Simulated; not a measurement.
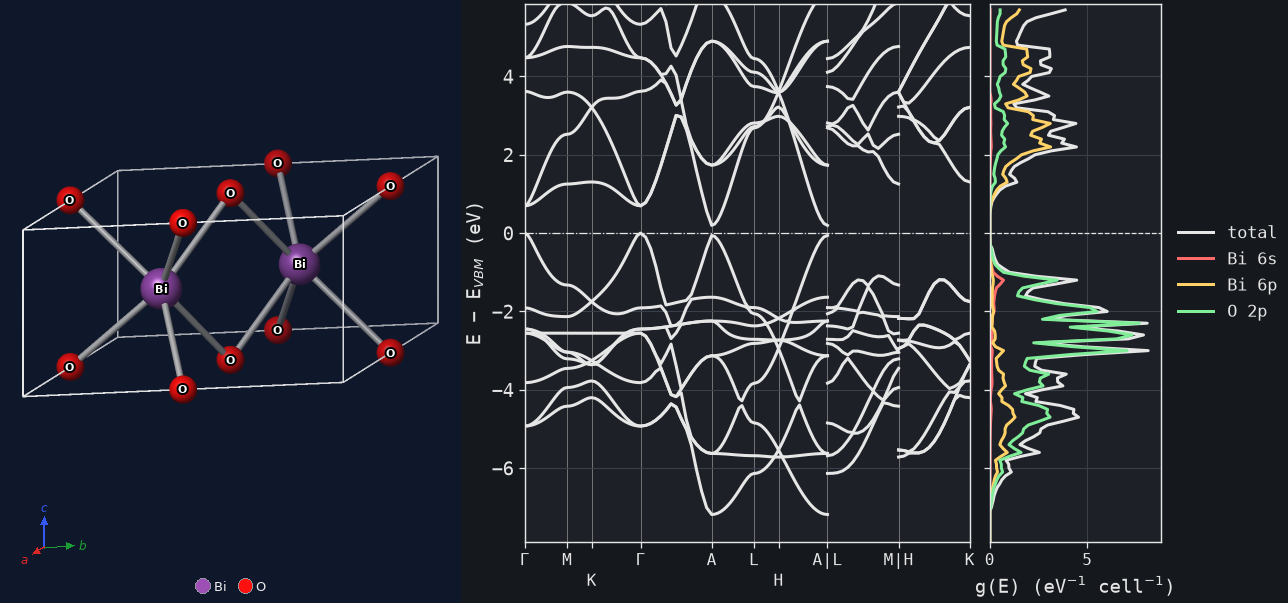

Band structure and density of states, beside the structure. Energies are counted from the top of the valence band. The partial curves are projected on Löwdin-orthogonalised atomic shells.

Structure: Bi2O3, space group P6/mmm (No. 191), 5 atoms in the cell.

DFT PBE, scalar-relativistic, plane waves, PAW, no spin polarisation, 6×6×12 k mesh, 420 eV cutoff.

Q: What does the band structure say about the gap?

A: A semiconductor. The gap along this path is 0.20 eV and indirect, from the valence-band top at Γ to the conduction-band bottom at A; the smallest direct gap is 0.26 eV, at A.

Q: What are the direct gaps at M, Γ and H?

A: The direct gaps are 2.58 eV at M, 0.69 eV at Γ and 5.16 eV at H.

The structure is an invented one, so it need not be a known or stable phase. Spin-orbit coupling is left out, which matters for Bi.

Timing: the PBE single point behind this (5 atoms in its input) needed 3.6 min of wall time on one thread of AMD EPYC (Zen 3), with a peak memory of 0.56 GiB. The host was shared, so the time is rough. The program was a development build.
